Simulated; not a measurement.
# TaNi3: properties of a relaxed candidate, part 2 of 3

The task, for TaNi3: see whether it has a gap, which orbitals make up the states near it and how charge is shared, tighten the relaxation, test it by its phonons and get its elastic tensor.

DFT PBE, scalar-relativistic, plane waves, PAW.

## Step 4: Tight relaxation for the response runs, on the response runs' mesh and smearing

Input file input.yaml:

```yaml
crystal:
  lattice:
    - [-1.8186174892, 1.8186174892, 3.7462351745]
    - [1.8186174892, -1.8186174892, 3.7462351745]
    - [1.8186174892, 1.8186174892, -3.7462351745]
  atoms:
    - { symbol: Ta, position: [0.0, 0.0, 0.0] }
    - { symbol: Ni, position: [0.75, 0.25, 0.5] }
    - { symbol: Ni, position: [0.25, 0.75, 0.5] }
    - { symbol: Ni, position: [0.5, 0.5, 0.0] }
basis:
  ecutwfc: 420
kpoints:
  mp_grid: { grid: [18, 18, 18] }
hamiltonian:
  xc: pbe
scf:
  occupations: { method: fermi_dirac, width: 0.15 }
output:
  forces: true
  stress: true
  eigenvalues: true
relax:
  adjacent_minimum: "off"
  f_tol: 0.001
  max_steps: 60
  cell: { stress_tol: 0.01 }
```

Run with:

```bash
dft run input.yaml --threads 4 --pin off --max-ram 8192MiB --backend cpu --events-out ev --progress --plain --runs-dir out
```

The program printed:

```text
Warning: RAYON_NUM_THREADS=4 ignored (pool sized by the plan → 4); use --threads N
band count auto-derived: 42 (N_el = 67.0; filled up to band 34; 41 by the electrons, moments and atoms)
Engine: dft, x86_64-unknown-linux-gnu
Pseudopotentials: kind: paw
Pseudopotential: Ta, paw, valence charge 13, recommended cutoff 420 eV (normal), Ta.paw
Pseudopotential: Ni, paw, valence charge 18, recommended cutoff 420 eV (normal), Ni.paw
Functional definition: PBE
  parameter kappa = 0.804
  parameter beta = 0.06672455060314922
  exchange = pbe_x(kappa = kappa, mu = beta*pi^2/3)
  correlation = pbe_c(beta = beta)
Crystal: 4 atoms, lattice volume = 49.561 Å³
Basis set: ecut = 420 eV, 977 PW (Γ), exchange–correlation on 64×64×64 points (8 copies of the dense FFT grid, shifted against one another)
Bands: 42, of which v1, the nominal top of the filled ones, is band 34 counted from 1 (33 counted from 0)
Symmetry: 16 space group operations
Space group: I4/mmm (ITA 139), of the structure as read, at distance tolerance 3.7e-5 Å
k-points: 480 of 5832
Non-local potential: Ta, projectors of the file, l = 0: 3, l = 1: 2, l = 2: 2, l = 3: 1
Non-local potential: Ni, projectors of the file, l = 0: 3, l = 1: 2, l = 2: 3, l = 3: 1
PAW form: soft (Blöchl's): semilocal exchange-correlation on the pseudo side does not see the compensation charge
PAW one-centre angular grid: Ta, 590 points (default); XC on 64 Gauss nodes
PAW one-centre angular grid: Ni, 590 points (default); XC on 64 Gauss nodes
Initial density: superposition of atomic densities (neutral atoms: chi_scale 0, normalization atom), corrected by the library's trained network
Initial wavefunctions: pseudopotential atomic-orbital guess
Functional: x = pbe(κ = 0.804, μ = 0.2195149727645171), c = pbe(β = 0.06672455060314922)
SCF iter   1: F=—  HF=-27452.948664 eV  |F-HF|=—  |Δ(HF+E_count)|=         —  Δρ=5.54e-3  dr2=1.11e-2  ethr=1.77e-3  ⟨swp⟩=5.1  Hψ=64185  notcnv=0
preconditioner: auto → Kerker (q_TF=auto, 2.869 Å⁻¹)  [metal: Δε(μ)=0.001 eV  Ē_g=6.914 eV  σ=0.150 eV  W_gap=0.00  n_scr=14 (ndim 8)  ℏωp=31.2 eV  f_vac=0.000  D(μ)=1.78/eV (n_scr^D=14)]
SCF iter   2: F=—  HF=-27452.950378 eV  |F-HF|=—  |Δ(HF+E_count)|=   1.71e-3  Δρ=2.07e-3  dr2=1.82e-3  ethr=1.65e-5  ⟨swp⟩=2.0  Hψ=39746  notcnv=0
SCF iter   3: F=—  HF=-27452.950290 eV  |F-HF|=—  |Δ(HF+E_count)|=   8.77e-5  Δρ=8.65e-4  dr2=3.58e-4  ethr=2.71e-6  ⟨swp⟩=1.0  Hψ=20162  notcnv=0
SCF iter   4: F=—  HF=-27452.950265 eV  |F-HF|=—  |Δ(HF+E_count)|=   2.52e-5  Δρ=1.27e-4  dr2=1.01e-5  ethr=5.34e-7  ⟨swp⟩=1.0  Hψ=20153  notcnv=0
SCF iter   5: F=—  HF=-27452.950267 eV  |F-HF|=—  |Δ(HF+E_count)|=   2.29e-6  Δρ=3.30e-5  dr2=3.94e-7  ethr=1.50e-8  ⟨swp⟩=2.3  Hψ=31018  notcnv=0
SCF iter   6: F=-27452.950267 eV  HF=-27452.950267 eV  |F-HF|=6.12e-9  |Δ(HF+E_count)|=   3.00e-8  Δρ=8.30e-6  dr2=2.68e-8  ethr=1.49e-10  ⟨swp⟩=5.8  Hψ=87072  notcnv=0
SCF 1 converged in 6 iterations: F = -27452.950267 eV  dr2 = 2.68e-8
relax step   1: F+E_penalty+E_count = -27452.95026722 eV  Δ(F+E_penalty+E_count) = +0.000e0 eV  max|allowed force component| = 3.123e-17 eV/Å  Δτ_max = 0.0000 Å  P = +0.279 GPa  Ω = 49.561 Å³  (6 SCF iters, dr2 threshold 1.00e-7 eV, accepted)
Crystal: 4 atoms, lattice volume = 49.620 Å³
Basis set: ecut = 420 eV, 985 PW (Γ), exchange–correlation on 64×64×64 points (8 copies of the dense FFT grid, shifted against one another)
Initial density: handed on by an earlier stage of this run
Initial wavefunctions: those handed on with the density
iter 1 solved again at ethr=3.93e-8 eV; its pass at ethr=3.10e-3 eV (dr2=2.63e-5 eV) is discarded
SCF iter   1: F=—  HF=-27452.950316 eV  |F-HF|=—  |Δ(HF+E_count)|=         —  Δρ=2.80e-4  dr2=3.04e-5  ethr=3.93e-8  ⟨swp⟩=2.0  Hψ=80180  notcnv=0
preconditioner: auto → Kerker (q_TF=auto, 2.868 Å⁻¹)  [metal: Δε(μ)=0.003 eV  Ē_g=6.893 eV  σ=0.150 eV  W_gap=0.00  n_scr=14 (ndim 8)  ℏωp=31.2 eV  f_vac=0.000  D(μ)=1.81/eV (n_scr^D=14)]
SCF iter   2: F=—  HF=-27452.950313 eV  |F-HF|=—  |Δ(HF+E_count)|=   2.16e-6  Δρ=9.93e-5  dr2=4.83e-6  ethr=3.93e-8  ⟨swp⟩=1.0  Hψ=20160  notcnv=0
SCF iter   3: F=—  HF=-27452.950313 eV  |F-HF|=—  |Δ(HF+E_count)|=   5.47e-7  Δρ=2.34e-5  dr2=3.23e-7  ethr=7.21e-9  ⟨swp⟩=1.0  Hψ=20160  notcnv=0
iter 4 did not close the SCF: its close was put off for the readings that it lacked (scf_convergence_deferred on its scf_iter line)
SCF iter   4: F=-27452.950313 eV  HF=-27452.950313 eV  |F-HF|=1.20e-9  |Δ(HF+E_count)|=   5.61e-9  Δρ=5.76e-6  dr2=1.03e-8  ethr=4.81e-10  ⟨swp⟩=1.0  Hψ=20160  notcnv=0
iter 5 did not close the SCF: its close was put off for the readings that it lacked (scf_convergence_deferred on its scf_iter line)
SCF iter   5: F=-27452.950313 eV  HF=-27452.950313 eV  |F-HF|=6.98e-10  |Δ(HF+E_count)|=   3.26e-9  Δρ=1.75e-6  dr2=1.04e-9  ethr=1.54e-11  ⟨swp⟩=2.0  Hψ=29992  notcnv=0
SCF iter   6: F=-27452.950313 eV  HF=-27452.950313 eV  |F-HF|=1.75e-10  |Δ(HF+E_count)|=  2.91e-11  Δρ=6.13e-7  dr2=2.03e-10  ethr=1.55e-12  ⟨swp⟩=1.5  Hψ=57716  notcnv=0
SCF 2 converged in 6 iterations: F = -27452.950313 eV  dr2 = 2.03e-10
relax step   2: F+E_penalty+E_count = -27452.95031283 eV  Δ(F+E_penalty+E_count) = -4.562e-5 eV  max|allowed force component| = 2.429e-17 eV/Å  Δτ_max = 0.0000 Å  P = +0.015 GPa  Ω = 49.620 Å³  energy of the carried Pulay correction = -2.229e-5 eV  (6 SCF iters, dr2 threshold 2.77e-7 eV, accepted)
Crystal: 4 atoms, lattice volume = 49.625 Å³
iter 1 solved again at ethr=3.53e-10 eV; its pass at ethr=3.10e-3 eV (dr2=2.36e-7 eV) is discarded
SCF iter   1: F=—  HF=-27452.950314 eV  |F-HF|=—  |Δ(HF+E_count)|=         —  Δρ=3.22e-5  dr2=2.63e-7  ethr=3.53e-10  ⟨swp⟩=3.0  Hψ=97595  notcnv=0
preconditioner: auto → Kerker (q_TF=auto, 2.868 Å⁻¹)  [metal: Δε(μ)=0.002 eV  Ē_g=6.891 eV  σ=0.150 eV  W_gap=0.00  n_scr=14 (ndim 8)  ℏωp=31.2 eV  f_vac=0.000  D(μ)=1.81/eV (n_scr^D=14)]
SCF iter   2: F=—  HF=-27452.950314 eV  |F-HF|=—  |Δ(HF+E_count)|=   1.36e-7  Δρ=1.59e-5  dr2=7.88e-8  ethr=3.53e-10  ⟨swp⟩=1.0  Hψ=20160  notcnv=0
SCF iter   3: F=—  HF=-27452.950314 eV  |F-HF|=—  |Δ(HF+E_count)|=   7.70e-9  Δρ=2.92e-6  dr2=5.20e-9  ethr=1.18e-10  ⟨swp⟩=1.0  Hψ=20161  notcnv=0
iter 4 did not close the SCF: its close was put off for the readings that it lacked (scf_convergence_deferred on its scf_iter line)
SCF iter   4: F=-27452.950314 eV  HF=-27452.950314 eV  |F-HF|=4.66e-10  |Δ(HF+E_count)|=  1.96e-10  Δρ=1.31e-6  dr2=5.55e-10  ethr=7.76e-12  ⟨swp⟩=2.3  Hψ=30782  notcnv=0
iter 5 did not close the SCF: its close was put off for the readings that it lacked (scf_convergence_deferred on its scf_iter line)
SCF iter   5: F=-27452.950314 eV  HF=-27452.950314 eV  |F-HF|=2.91e-11  |Δ(HF+E_count)|=  5.09e-11  Δρ=3.58e-7  dr2=3.50e-11  ethr=1.00e-12  ⟨swp⟩=2.2  Hψ=26173  notcnv=0
SCF iter   6: F=-27452.950314 eV  HF=-27452.950314 eV  |F-HF|=3.64e-12  |Δ(HF+E_count)|=  7.28e-12  Δρ=7.74e-8  dr2=3.57e-12  ethr=1.00e-12  ⟨swp⟩=2.0  Hψ=58351  notcnv=0
SCF 3 converged in 6 iterations: F = -27452.950314 eV  dr2 = 3.57e-12
relax step   3: F+E_penalty+E_count = -27452.95031428 eV  Δ(F+E_penalty+E_count) = -1.441e-6 eV  max|allowed force component| = 6.939e-18 eV/Å  Δτ_max = 0.0000 Å  P = -0.006 GPa  Ω = 49.625 Å³  energy of the carried Pulay correction = -2.410e-5 eV  (6 SCF iters, dr2 threshold 3.84e-9 eV, accepted)
Crystal: 4 atoms, lattice volume = 49.624 Å³
iter 1 solved again at ethr=5.87e-11 eV; its pass at ethr=3.10e-3 eV (dr2=3.93e-8 eV) is discarded
SCF iter   1: F=—  HF=-27452.950315 eV  |F-HF|=—  |Δ(HF+E_count)|=         —  Δρ=1.33e-5  dr2=4.35e-8  ethr=5.87e-11  ⟨swp⟩=3.0  Hψ=96864  notcnv=0
preconditioner: auto → Kerker (q_TF=auto, 2.868 Å⁻¹)  [metal: Δε(μ)=0.002 eV  Ē_g=6.892 eV  σ=0.150 eV  W_gap=0.00  n_scr=14 (ndim 8)  ℏωp=31.2 eV  f_vac=0.000  D(μ)=1.81/eV (n_scr^D=14)]
SCF iter   2: F=—  HF=-27452.950315 eV  |F-HF|=—  |Δ(HF+E_count)|=   1.57e-7  Δρ=5.95e-6  dr2=9.85e-9  ethr=5.87e-11  ⟨swp⟩=1.0  Hψ=20160  notcnv=0
SCF iter   3: F=—  HF=-27452.950315 eV  |F-HF|=—  |Δ(HF+E_count)|=   1.10e-9  Δρ=1.40e-6  dr2=9.07e-10  ethr=1.47e-11  ⟨swp⟩=1.0  Hψ=20160  notcnv=0
iter 4 did not close the SCF: its close was put off for the readings that it lacked (scf_convergence_deferred on its scf_iter line)
SCF iter   4: F=-27452.950315 eV  HF=-27452.950315 eV  |F-HF|=8.00e-11  |Δ(HF+E_count)|=  2.18e-11  Δρ=5.17e-7  dr2=1.06e-10  ethr=1.35e-12  ⟨swp⟩=2.3  Hψ=28387  notcnv=0
iter 5 did not close the SCF: its close was put off for the readings that it lacked (scf_convergence_deferred on its scf_iter line)
SCF iter   5: F=-27452.950315 eV  HF=-27452.950315 eV  |F-HF|=7.28e-12  |Δ(HF+E_count)|=  7.28e-12  Δρ=8.79e-8  dr2=2.10e-12  ethr=1.00e-12  ⟨swp⟩=1.0  Hψ=20160  notcnv=0
SCF iter   6: F=-27452.950315 eV  HF=-27452.950315 eV  |F-HF|=7.28e-12  |Δ(HF+E_count)|=  7.28e-12  Δρ=2.67e-8  dr2=2.97e-13  ethr=1.00e-12  ⟨swp⟩=2.0  Hψ=58201  notcnv=0
SCF 4 converged in 6 iterations: F = -27452.950315 eV  dr2 = 2.97e-13
relax step   4: F+E_penalty+E_count = -27452.95031496 eV  Δ(F+E_penalty+E_count) = -6.797e-7 eV  max|allowed force component| = 6.245e-17 eV/Å  Δτ_max = 0.0000 Å  P = -0.001 GPa  Ω = 49.624 Å³  energy of the carried Pulay correction = -2.368e-5 eV  (6 SCF iters, dr2 threshold 8.40e-10 eV, accepted)
Initial wavefunctions: pseudopotential atomic-orbital guess (no wavefunctions were taken with the density)
iter 1 solved again at ethr=9.07e-8 eV; its pass at ethr=3.10e-3 eV (dr2=6.07e-5 eV) is discarded
SCF iter   1: F=—  HF=-27452.950285 eV  |F-HF|=—  |Δ(HF+E_count)|=         —  Δρ=2.23e-4  dr2=5.11e-7  ethr=9.07e-8  ⟨swp⟩=3.0  Hψ=122822  notcnv=0
SCF iter   2: F=—  HF=-27452.950323 eV  |F-HF|=—  |Δ(HF+E_count)|=   3.75e-5  Δρ=1.14e-4  dr2=1.32e-7  ethr=7.62e-10  ⟨swp⟩=2.1  Hψ=30931  notcnv=0
SCF iter   3: F=—  HF=-27452.950336 eV  |F-HF|=—  |Δ(HF+E_count)|=   1.36e-5  Δρ=4.11e-6  dr2=4.34e-9  ethr=1.97e-10  ⟨swp⟩=1.0  Hψ=20162  notcnv=0
SCF iter   4: F=—  HF=-27452.950336 eV  |F-HF|=—  |Δ(HF+E_count)|=   1.05e-9  Δρ=9.87e-7  dr2=2.80e-10  ethr=6.48e-12  ⟨swp⟩=2.1  Hψ=30600  notcnv=0
SCF iter   5: F=—  HF=-27452.950336 eV  |F-HF|=—  |Δ(HF+E_count)|=  3.27e-11  Δρ=8.87e-8  dr2=1.75e-12  ethr=1.00e-12  ⟨swp⟩=1.2  Hψ=20825  notcnv=0
SCF iter   6: F=—  HF=-27452.950336 eV  |F-HF|=—  |Δ(HF+E_count)|=  3.64e-12  Δρ=8.00e-8  dr2=1.79e-12  ethr=1.00e-12  ⟨swp⟩=5.2  Hψ=88345  notcnv=0
SCF iter   7: F=-27452.950336 eV  HF=-27452.950336 eV  |F-HF|=3.64e-12  |Δ(HF+E_count)|=  3.64e-12  Δρ=2.42e-8  dr2=1.62e-13  ethr=1.00e-12  ⟨swp⟩=3.3  Hψ=75453  notcnv=0
SCF 5 converged in 7 iterations: F = -27452.950336 eV  dr2 = 1.62e-13
relax step   5: F+E_penalty+E_count = -27452.95033648 eV  Δ(F+E_penalty+E_count) = -2.152e-5 eV  max|allowed force component| = 1.388e-17 eV/Å  Δτ_max = 0.0000 Å  P = -0.001 GPa  Ω = 49.624 Å³  stress off target by 1.30e-3 GPa  SCF on the basis re-selected at this cell (its energy is not comparable with the rows above)  (7 SCF iters)
basis re-selected at this cell: Δ(F+E_penalty+E_count) = -2.152e-5 eV, ΔP = -0.000 GPa vs the last step (what re-selecting the basis moved, of the pressure what is left beyond the Pulay correction that the steps carried, after the strain that the cell walked since its last selection, with what the two solves' SCF thresholds leave and, on support functions, any second-order correction that the steps lacked; it is no measure of the basis error at this ecutwfc). This SCF's stress stands 1.30e-3 GPa from its target on what of the cell is left free (relax.cell.stress_tol is 1.00e-2 GPa) and its largest allowed force component is 1.39e-17 eV/Å (relax.f_tol is 1.00e-3 eV/Å): within both
SCF converged after 7 iterations
Free energy (F): -27452.950336 eV
Harris-Foulkes:  -27452.950336 eV  (|F-HF|=3.64e-12)
Internal energy: -27452.803314 eV  (E = F + TS)
E sigma→0 (E₀):  -27452.876825 eV
Entropy (-TS):   -0.147022 eV (-36.756 meV/atom)
Fermi energy:    19.102025 eV
--- Per-component energies (eV) ---
  E_band       = -921.685195
  E_kinetic    = 1215.581071
  E_local      = -11490.379351  (includes V_loc(G=0)·N_el)
  E_nonlocal   = 1917.532628
  E_hartree    = 4828.556633
  E_xc         = -474.455317
  E_vxc        = -534.232205  (∫ρ·V_xc dr)
  E_paw        = -13284.651008  (= ΣΔE_a)
  E_vpaw       = -1687.302411  (= ΣTr[D̂ρ^β])
  E_aug_tail   = 0.001754  (compensation charges beyond the density's cutoff)
  E_ewald      = -10164.989724
  E_smearing   = -0.147022  (= −TS)
  E_closure    = 0.000000  (closes the sum)
  Σ components = -27452.950336   (vs F -27452.950336, Δ=0.00e0)
--- Forces (eV/Å), atoms counted from 1 ---
  atom   1  Ta     0.00000000     0.00000000     0.00000000
  atom   2  Ni    -0.00000000     0.00000000     0.00000000
  atom   3  Ni     0.00000000     0.00000000     0.00000000
  atom   4  Ni     0.00000000     0.00000000     0.00000000
  max |Σ_I F_I| component: 2.78e-17 eV/Å
--- Stress (GPa, compression-positive) ---
       -0.000959       0.000000       0.000000
        0.000000      -0.000959      -0.000000
        0.000000      -0.000000      -0.001304
  P = ⅓ Tr σ = -0.0011 GPa (-0.011 kbar)
--- Band table (eV; the first three rows and the last of 480) ---
  k-point 0: bands = ["-84.2277", "-84.2108", "-84.2070", "-49.0399", "-44.7080", "-44.7080", "-44.6687", "-44.6449", "-44.6222", "-44.6222", "-44.5478", "-44.5478", "-44.4273", "-15.5434", "-15.5376", "-15.5376", "9.9872", "14.2596", "14.8236", "15.0386", "15.7355", "16.3539", "16.3539", "16.4636", "16.4636", "16.8947", "17.1840", "17.1840", "17.6326", "17.8649", "18.1830", "18.7676", "20.1880", "20.1982", "20.3748", "20.3748", "21.1044", "22.7675", "26.6740", "26.6740", "27.4124", "28.9446"]
  k-point 1: bands = ["-84.2274", "-84.2109", "-84.2072", "-49.0399", "-44.7086", "-44.7079", "-44.6682", "-44.6445", "-44.6226", "-44.6198", "-44.5502", "-44.5477", "-44.4274", "-15.5432", "-15.5408", "-15.5395", "10.0758", "14.3153", "14.8841", "15.0727", "15.7655", "16.2556", "16.3946", "16.4092", "16.4902", "16.9176", "17.1590", "17.1909", "17.6490", "17.8667", "18.1628", "18.7243", "19.8177", "20.1214", "20.2115", "20.3596", "21.7269", "22.4795", "26.6510", "26.6820", "27.4381", "27.9325"]
  k-point 2: bands = ["-84.2267", "-84.2110", "-84.2078", "-49.0399", "-44.7105", "-44.7076", "-44.6669", "-44.6432", "-44.6239", "-44.6130", "-44.5572", "-44.5472", "-44.4275", "-15.5496", "-15.5450", "-15.5428", "10.3376", "14.4741", "15.0622", "15.1712", "15.8550", "15.9906", "16.2536", "16.5079", "16.5685", "16.9796", "17.0925", "17.2225", "17.6555", "17.8673", "18.1051", "18.6247", "19.0842", "19.9397", "20.2379", "20.3182", "21.8021", "22.6373", "26.5194", "26.7162", "26.8153", "27.5156"]
  k-point 479: bands = ["-84.2212", "-84.2173", "-84.2070", "-49.0418", "-44.7136", "-44.7136", "-44.6573", "-44.6440", "-44.6149", "-44.6149", "-44.5495", "-44.5495", "-44.4364", "-15.5614", "-15.5366", "-15.5366", "12.4132", "13.2614", "13.8404", "14.7597", "15.0659", "15.0659", "15.8037", "16.0926", "17.1247", "17.6650", "17.6652", "17.6652", "18.1726", "18.1726", "18.2580", "18.3276", "18.7667", "20.7315", "21.5487", "21.6808", "21.6808", "21.9979", "21.9979", "22.5976", "29.4866", "30.2103"]
--- Relaxed structure (4 steps of the walk, 4 accepted, 1 SCFs on fresh bases) ---
  F+E_penalty+E_count = -27452.95033648 eV   max|allowed force component| = 1.388e-17 eV/Å   (the final SCF, on the basis selected at the relaxed cell)
  cell:  # Å, volume = 49.6235 Å³
    - [-1.820003097612977, 1.820003097612977, 3.7452736514111247]
    - [1.820003097612977, -1.820003097612977, 3.7452736514111247]
    - [1.820003097612977, 1.820003097612977, -3.7452736514111247]
  atoms:
    - { symbol: Ta, position: [6.793742667376465e-36, -3.2712209050850426e-35, -2.5027330669662065e-35] }
    - { symbol: Ni, position: [0.75, 0.25000000000000006, 0.5] }
    - { symbol: Ni, position: [0.25000000000000006, 0.75, 0.5] }
    - { symbol: Ni, position: [0.5, 0.5, -2.82313353701327e-35] }
```

Wall time 77 s (4 threads of Intel Xeon at 2.70GHz, shared host); peak memory 1 GiB.

The steps of the relaxation:

| step | E - E(step 1) (eV/cell) | largest force component (eV/Å) | pressure (GPa) | volume (Å³) |
| --- | --- | --- | --- | --- |
| 1 | 0.0000 | 0.0000 | 0.28 | 49.56 |
| 2 | 0.0000 | 0.0000 | 0.02 | 49.62 |
| 3 | 0.0000 | 0.0000 | -0.01 | 49.62 |
| 4 | 0.0000 | 0.0000 | 0.00 | 49.62 |
| 5 | -0.0001 | 0.0000 | 0.00 | 49.62 |

Step 1 is the start. Step 5 repeats the geometry before it on a plane-wave basis chosen anew for that cell, so its energy need not be comparable with the rows above.

Lengths and angles in the start's conventional setting:

|  | before | after | change |
| --- | --- | --- | --- |
| a (Å) | 3.637 | 3.640 | +0.1 % |
| b (Å) | 3.637 | 3.640 | +0.1 % |
| c (Å) | 7.492 | 7.491 | 0.0 % |
| volume (Å³/atom) | 12.39 | 12.41 | +0.1 % |
| shortest distance (Å) | 2.572 | 2.574 | +0.1 % |
| space group (0.01 Å) | I4/mmm | I4/mmm | same |

The run keeps the 16 symmetry operations of the start, so it could not have lowered the symmetry.

## Step 5: Changing settings: n_extra_bands 2, accuracy high

Edit input.yaml of step 4 so:

```diff
@@ -18,6 +18,7 @@
   occupations: { method: fermi_dirac, width: 0.15 }
+  n_extra_bands: 2
 output:
   forces: true
+  eigenvalues: true
   stress: true
-  eigenvalues: true
 relax:
@@ -27 +28,2 @@
   cell: { stress_tol: 0.01 }
+accuracy: high
```

Run with:

```bash
dft run input.yaml --threads 4 --pin off --max-ram 8192MiB --backend cpu --events-out ev --progress --plain --runs-dir out
```

The program printed, cut to the lines that bear on the results:

```text
Warning: RAYON_NUM_THREADS=4 ignored (pool sized by the plan → 4); use --threads N
scf.n_extra_bands = 2 over 34 filled bands (N_el = 67.0): the run solves 36 bands
[...]
[... 4 set-up lines as earlier in the session ...]
[...]
Crystal: 4 atoms, lattice volume = 49.561 Å³
[...]
  cell:  # Å, volume = 49.6235 Å³
    - [-1.8200027172854216, 1.8200027172854216, 3.745272983584494]
    - [1.8200027172854216, -1.8200027172854216, 3.745272983584494]
    - [1.8200027172854216, 1.8200027172854216, -3.745272983584494]
  atoms:
    - { symbol: Ta, position: [3.3587353151209206e-37, -2.1950861011100201e-35, -2.249357198616322e-35] }
    - { symbol: Ni, position: [0.7499999999999999, 0.25, 0.5] }
    - { symbol: Ni, position: [0.25, 0.7499999999999999, 0.5] }
    - { symbol: Ni, position: [0.49999999999999994, 0.49999999999999994, -1.993766759045912e-35] }
```

Wall time 68 s (4 threads of Intel Xeon at 2.70GHz, shared host); peak memory 0.96 GiB.

```
    run     ending  energy change  pressure (GPa)  gap (eV)  force (eV/Å)  cycles  time
 step 4  converged              0             0.0      0.00          0.00      31  77 s
variant  converged   0.0 meV/atom             0.0      0.00          0.00      31  68 s
```

Changing the band count and accuracy level leaves the energy as it was (0.0 meV/atom).

## Step 6: Zone-centre modes

Input file input.yaml:

```yaml
crystal:
  lattice:
    - [-1.8200030976, 1.8200030976, 3.7452736514]
    - [1.8200030976, -1.8200030976, 3.7452736514]
    - [1.8200030976, 1.8200030976, -3.7452736514]
  atoms:
    - { symbol: Ta, position: [0.0, 0.0, 0.0] }
    - { symbol: Ni, position: [0.75, 0.25, 0.5] }
    - { symbol: Ni, position: [0.25, 0.75, 0.5] }
    - { symbol: Ni, position: [0.5, 0.5, 0.0] }
basis:
  ecutwfc: 420
kpoints:
  mp_grid: { grid: [18, 18, 18] }
hamiltonian:
  xc: pbe
scf:
  occupations: { method: fermi_dirac, width: 0.15 }
output:
  eigenvalues: true
phonons:
  method: dfpt
  eigenvectors: true
```

Run with:

```bash
dft run input.yaml --threads 4 --pin off --max-ram 8192MiB --backend cpu --events-out ev --progress --plain --runs-dir out
```

The program printed, cut to the lines that bear on the results:

```text
Warning: RAYON_NUM_THREADS=4 ignored (pool sized by the plan → 4); use --threads N
band count auto-derived: 42 (N_el = 67.0; filled up to band 34; 41 by the electrons, moments and atoms)
zone centre: on kpoints.mp_grid the ground state, and the responses unless they are solved on pairs of k-points, stand on 865 of the mesh's 5832 k-points, reduced under 4 symmetry operations, with k and −k counted as one. Each operation leaves every solved displacement unchanged or reverses it
[...]
  k mesh reduced under 4 symmetry operations, with k and −k counted as one. Each operation leaves every solved displacement unchanged or reverses it
  ASR residual: 1.793e-3 → 0.000e0 eV/Å²; symmetrization residual: 1.466e-4 eV/Å²
  ASR residual per site (eV/Å²): 1.21e-3 1.18e-3 1.18e-3 1.79e-3
  Γ frequencies (cm⁻¹): 0.00 0.00 0.00 157.74 176.73 176.73 205.06 205.06 210.49 227.12 240.12 240.12
  non-analytic LO–TO correction: not included (Born effective charges unavailable; polar crystals: no LO–TO splitting at Γ)
```

It took 11 min on 4 threads of Intel Xeon at 2.70GHz, shared host; peak memory 5.1 GiB.

Optical levels at the zone centre, without the three acoustic modes (i: imaginary):

```
cm⁻¹   THz  modes
 158  4.73      1
 177  5.30      2
 205  6.15      2
 210  6.31      1
 227  6.81      1
 240  7.20      2
```

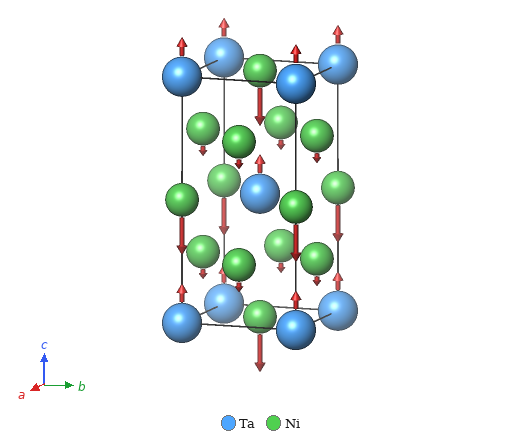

Displacements in the lowest optical mode (158 cm⁻¹), as red arrows in proportion to each atom's move.

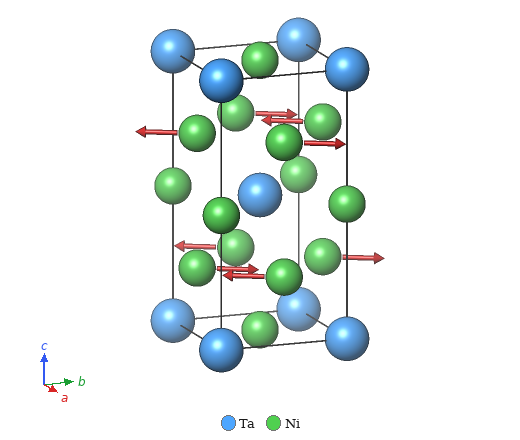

Displacements in the highest mode (240 cm⁻¹), as red arrows in proportion to each atom's move. It is one member of a degenerate level, so its direction within the level is arbitrary.

(Continued in part 3 of 3.)
